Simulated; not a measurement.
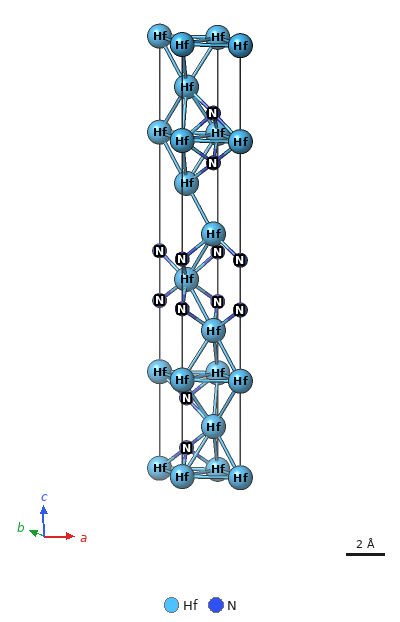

**Figure 1.** The input geometry (ball-and-stick view of the cell 3 times as large as that of the calculation, set on its symmetry axes, seen slightly off an axis). Near neighbours in the crystal (not all of them lie inside the picture): Hf has 12 Hf at 3.16 to 3.22 Å and 3 N at 2.22 to 2.24 Å; Hf has 12 Hf at 3.16 to 3.22 Å and 6 N at 2.26 to 2.30 Å; N has 6 Hf at 2.22 to 2.30 Å.

Single-point calculation, with input and output: Hf₃N₂

Hf₃N₂ (5 atoms in the cell), computed with DFT PBEsol, scalar-relativistic, plane waves, PAW, no spin polarisation.

The structure derives from a Materials Project entry.

## Input
```yaml
crystal:
  lattice:
    - [1.5816337728, 0.9131566845, 7.8656794968]
    - [-1.5816337728, 0.9131566845, 7.8656794968]
    - [0.0, -1.8263133689, 7.8656794968]
  atoms:
    - { symbol: Hf, position: [0.9992323474, 0.9992323474, 0.9992323474] }
    - { symbol: Hf, position: [0.7770065387, 0.7770065387, 0.7770065387] }
    - { symbol: Hf, position: [0.2226098432, 0.2226098432, 0.2226098432] }
    - { symbol: "N", position: [0.3874684079, 0.3874684079, 0.3874684079] }
    - { symbol: "N", position: [0.5025828627, 0.5025828627, 0.5025828627] }
basis:
  ecutwfc: 420
kpoints:
  mp_grid: { grid: [18, 18, 18] }
hamiltonian:
  xc: pbesol
scf:
  occupations: { method: gaussian, width: 0.15 }
output:
  forces: true
  stress: true
  eigenvalues: true
```

Command:
```bash
dft run input.yaml --threads 1 --pin off --max-ram 2560MiB --backend cpu --events-out ev --progress --plain --runs-dir out
```

## Output
```
basis.fft_grid_basis auto: the FFT boxes are laid along the combinations [[1, 0, -1], [0, 1, -1], [0, 0, 1]] of the cell's own vectors, 3.163, 3.163 and 8.075 Å long. The dense box has 24×24×54 points. Along the cell's own vectors, as sized, it would have 54×54×54, 5.06 times as many. Of the 6 symmetry operations that the crystal satisfies within crystal.symmetry.tolerance (time reversal apart; of a slab, those that keep its plane) the dense box along the cell's own vectors carries 6, and the one as laid loses 4 of those. basis.fft_grid_basis: typed keeps the cell's own vectors: state it where this run's energies or levels are differenced outside the engine with another run's, or held beside a run that keeps those vectors.
Engine: dft, x86_64-unknown-linux-gnu
Pseudopotentials: kind: paw
Pseudopotential: Hf, paw, valence charge 26, recommended cutoff 420 eV (normal), Hf.paw
Pseudopotential: N, paw, valence charge 5, recommended cutoff 420 eV (normal), N.paw
Functional definition: PBEsol
  exchange = pbesol_x
  correlation = pbesol_c
Crystal: 5 atoms, lattice volume = 68.161 Å³
Basis set: ecut = 420 eV, 1323 PW (Γ), FFT grids on a1−a3, a2−a3, a3, exchange–correlation on 48×48×108 points (8 copies of the dense FFT grid, shifted against one another)
Bands: 53, of which v1, the nominal top of the filled ones, is band 44 counted from 1 (43 counted from 0)
Symmetry: 6 space group operations
Space group: R3m (ITA 160), of the structure as read, at distance tolerance 4.1e-5 Å
k-points: 580 of 5832 (time reversal used)
Non-local potential: Hf, projectors of the file, l = 0: 3, l = 1: 2, l = 2: 2, l = 3: 3
Non-local potential: N, projectors of the file, l = 0: 2, l = 1: 2, l = 2: 1
PAW form: soft (Blöchl's): semilocal exchange-correlation on the pseudo side does not see the compensation charge
PAW frozen core: Hf, regenerated for the run's functional, and the local potential with it (the file was generated under x = pbe(κ = 0.804, μ = 0.2195149727645171), c = pbe(β = 0.06672455060314922))
PAW frozen core: N, regenerated for the run's functional, and the local potential with it (the file was generated under x = pbe(κ = 0.804, μ = 0.2195149727645171), c = pbe(β = 0.06672455060314922))
PAW one-centre angular grid: Hf, 590 points (default); XC on 64 Gauss nodes
PAW one-centre angular grid: N, 110 points (default); XC on 64 Gauss nodes
Initial density: superposition of atomic densities (neutral atoms: chi_scale 0, normalization atom), corrected by the library's trained network
Initial wavefunctions: pseudopotential atomic-orbital guess
Functional: x = pbesol(κ = 0.804, μ = 0.12345679012345678), c = pbesol(β = 0.046)
SCF iter   1: F=—  HF=-47558.467002 eV  |F-HF|=—  |Δ(HF+E_count)|=         —  Δρ=9.32e-3  dr2=1.69e-1  ethr=1.77e-3  ⟨swp⟩=4.4  Hψ=89782  notcnv=0  defer=1
preconditioner: auto → Kerker (q_TF=auto, 2.847 Å⁻¹)  [metal: Δε(μ)=0.003 eV  Ē_g=17.839 eV  σ=0.150 eV  W_gap=0.01  n_scr=30 (ndim 8)  ℏωp=40.7 eV  f_vac=0.000  D(μ)=2.78/eV (n_scr^D=30)]
SCF iter   2: F=—  HF=-47558.452035 eV  |F-HF|=—  |Δ(HF+E_count)|=   1.50e-2  Δρ=4.35e-3  dr2=4.43e-2  ethr=1.92e-4  ⟨swp⟩=1.0  Hψ=35395  notcnv=0  defer=8
SCF iter   3: F=—  HF=-47558.447322 eV  |F-HF|=—  |Δ(HF+E_count)|=   4.71e-3  Δρ=1.68e-3  dr2=6.22e-3  ethr=5.03e-5  ⟨swp⟩=1.8  Hψ=29582  notcnv=0  defer=8
SCF iter   4: F=—  HF=-47558.446455 eV  |F-HF|=—  |Δ(HF+E_count)|=   8.67e-4  Δρ=8.11e-4  dr2=5.82e-4  ethr=7.06e-6  ⟨swp⟩=2.0  Hψ=42634  notcnv=0  defer=8
SCF iter   5: F=—  HF=-47558.445986 eV  |F-HF|=—  |Δ(HF+E_count)|=   4.69e-4  Δρ=4.08e-4  dr2=1.31e-4  ethr=6.61e-7  ⟨swp⟩=2.0  Hψ=50051  notcnv=0  defer=8
SCF iter   6: F=—  HF=-47558.445955 eV  |F-HF|=—  |Δ(HF+E_count)|=   3.03e-5  Δρ=9.83e-5  dr2=8.07e-6  ethr=1.49e-7  ⟨swp⟩=2.0  Hψ=53558  notcnv=0  defer=8
SCF iter   7: F=—  HF=-47558.445957 eV  |F-HF|=—  |Δ(HF+E_count)|=   1.84e-6  Δρ=5.11e-5  dr2=3.00e-6  ethr=9.17e-9  ⟨swp⟩=2.3  Hψ=55651  notcnv=0  defer=50
SCF iter   8: F=—  HF=-47558.445956 eV  |F-HF|=—  |Δ(HF+E_count)|=   1.25e-6  Δρ=2.27e-5  dr2=4.60e-7  ethr=3.41e-9  ⟨swp⟩=2.4  Hψ=54481  notcnv=0  defer=63
SCF iter   9: F=-47558.445955 eV  HF=-47558.445955 eV  |F-HF|=3.80e-8  |Δ(HF+E_count)|=   6.02e-7  Δρ=7.79e-6  dr2=5.96e-8  ethr=1.14e-10  ⟨swp⟩=11.0  Hψ=164787  notcnv=0
SCF 1 converged in 9 iterations: F = -47558.445955 eV  dr2 = 5.96e-8
  greatest PAW one-centre occupation: 0.998 electrons in one spin orbital (limit 2), on the Hf atom at site 2 (counted from 0), in its partial waves of l = 0
SCF converged after 9 iterations
Free energy (F): -47558.445955 eV
Harris-Foulkes:  -47558.445955 eV  (|F-HF|=3.80e-8)
Internal energy: -47558.411105 eV  (E = F + TS)
E sigma→0 (E₀):  -47558.428530 eV
Entropy (-TS):   -0.034850 eV (-6.970 meV/atom)
Fermi energy:    21.976241 eV
--- Per-component energies (eV) ---
  E_band       = 386.518855
  E_kinetic    = 1537.691430
  E_local      = -14646.728891  (includes V_loc(G=0)·N_el)
  E_nonlocal   = -3623.807203
  E_hartree    = 6926.765749
  E_xc         = -1015.394060
  E_vxc        = -954.476866  (∫ρ·V_xc dr)
  E_paw        = -20666.850098  (= ΣΔE_a)
  E_vpaw       = 4220.311805  (= ΣTr[D̂ρ^β])
  E_aug_tail   = 0.000183  (compensation charges beyond the density's cutoff)
  E_ewald      = -16073.897689
  E_core_change = 3.809472  (= ΣΔE_core)
  E_smearing   = -0.034850  (= −TS)
  E_closure    = 0.000000  (closes the sum)
  Σ components = -47558.445955   (vs F -47558.445955, Δ=0.00e0)
--- Forces (eV/Å), atoms counted from 1 ---
  atom   1  Hf     0.00000000     0.00000000     0.02401421
  atom   2  Hf     0.00000000     0.00000000     0.00822893
  atom   3  Hf     0.00000000    -0.00000000    -0.02679125
  atom   4  N      0.00000000    -0.00000000    -0.02570729
  atom   5  N      0.00000000     0.00000000     0.02025021
  max |Σ_I F_I| component: 5.18e-6 eV/Å
--- Stress (GPa, compression-positive) ---
        0.020400       0.000000       0.000000
        0.000000       0.020400      -0.000000
        0.000000      -0.000000      -0.076493
  P = ⅓ Tr σ = -0.0119 GPa (-0.119 kbar)
--- Band table (eV; the first three rows and the last of 580) ---
  k-point 0: bands = ["-40.1959", "-39.7075", "-39.6770", "-9.2727", "-8.7344", "-8.6323", "-8.6323", "-8.2014", "-8.1352", "-8.1352", "-8.0814", "-8.0814", "5.5134", "6.9764", "9.8554", "9.8602", "9.8602", "9.8858", "9.9095", "9.9095", "9.9536", "10.3339", "10.3562", "10.3634", "10.3634", "10.3695", "10.3695", "10.3877", "10.3998", "10.4066", "10.4066", "10.4233", "10.4233", "10.4326", "10.4515", "14.0519", "16.8771", "17.3362", "17.3362", "17.8599", "17.8599", "18.8674", "22.2461", "23.0649", "23.0649", "23.2539", "24.0133", "24.0133", "24.4170", "24.5798", "24.5798", "24.8159", "26.1317"]
  k-point 1: bands = ["-40.1945", "-39.7060", "-39.6758", "-9.2667", "-8.7431", "-8.6409", "-8.6378", "-8.2088", "-8.1505", "-8.1409", "-8.1046", "-8.0854", "5.5583", "6.9761", "9.8574", "9.8611", "9.8616", "9.8875", "9.9083", "9.9091", "9.9512", "10.3360", "10.3575", "10.3631", "10.3644", "10.3699", "10.3706", "10.3888", "10.4010", "10.4055", "10.4061", "10.4226", "10.4231", "10.4306", "10.4494", "14.1344", "16.8916", "17.1383", "17.3628", "17.8094", "17.8354", "19.0007", "22.2628", "22.7352", "23.0904", "23.1447", "23.8250", "23.8815", "24.6628", "24.7644", "24.8541", "24.9674", "26.0997"]
  k-point 2: bands = ["-40.1904", "-39.7017", "-39.6725", "-9.2493", "-8.7893", "-8.6534", "-8.6442", "-8.2463", "-8.1801", "-8.1678", "-8.1570", "-8.0968", "5.6859", "6.9737", "9.8627", "9.8642", "9.8656", "9.8924", "9.9055", "9.9081", "9.9445", "10.3416", "10.3604", "10.3636", "10.3672", "10.3712", "10.3737", "10.3913", "10.4007", "10.4046", "10.4060", "10.4208", "10.4211", "10.4260", "10.4435", "14.3687", "16.6959", "16.9378", "17.4372", "17.6832", "17.7628", "19.2319", "21.9164", "22.4475", "22.9186", "23.3656", "23.5806", "23.7981", "24.4914", "25.2405", "25.3626", "25.4510", "26.0490"]
  k-point 579: bands = ["-40.1958", "-39.7084", "-39.6761", "-9.3317", "-8.6325", "-8.6325", "-8.5293", "-8.3500", "-8.1337", "-8.1337", "-8.0829", "-8.0829", "5.5957", "6.8662", "9.8582", "9.8602", "9.8602", "9.8829", "9.9095", "9.9095", "9.9536", "10.3359", "10.3586", "10.3613", "10.3625", "10.3625", "10.3707", "10.3707", "10.4048", "10.4048", "10.4221", "10.4248", "10.4248", "10.4326", "10.4515", "14.3267", "16.2190", "17.3087", "17.3087", "17.8921", "17.8921", "20.1409", "20.9926", "22.9433", "22.9433", "23.4120", "24.2094", "24.3659", "24.3659", "24.4173", "24.7107", "24.7107", "25.6702"]
```

## Summary

- outcome: converged
- space group (tolerance 0.01 Å): R3m (160)
- electrons treated: 88
- free energy: −47558.4460 eV
- Fermi energy: 21.976 eV
- gap on the k-point mesh: none (metallic)
- pressure: −0.01 GPa
- largest force (length of the vector): 0.027 eV/Å
- hardware: 1 thread of Intel Xeon (Granite Rapids), 192 GiB of memory available, shared host
- wall time: 1.8 min
- peak memory: 1.6 GiB

## Notes

Spin–orbit coupling is left out, which matters for Hf.
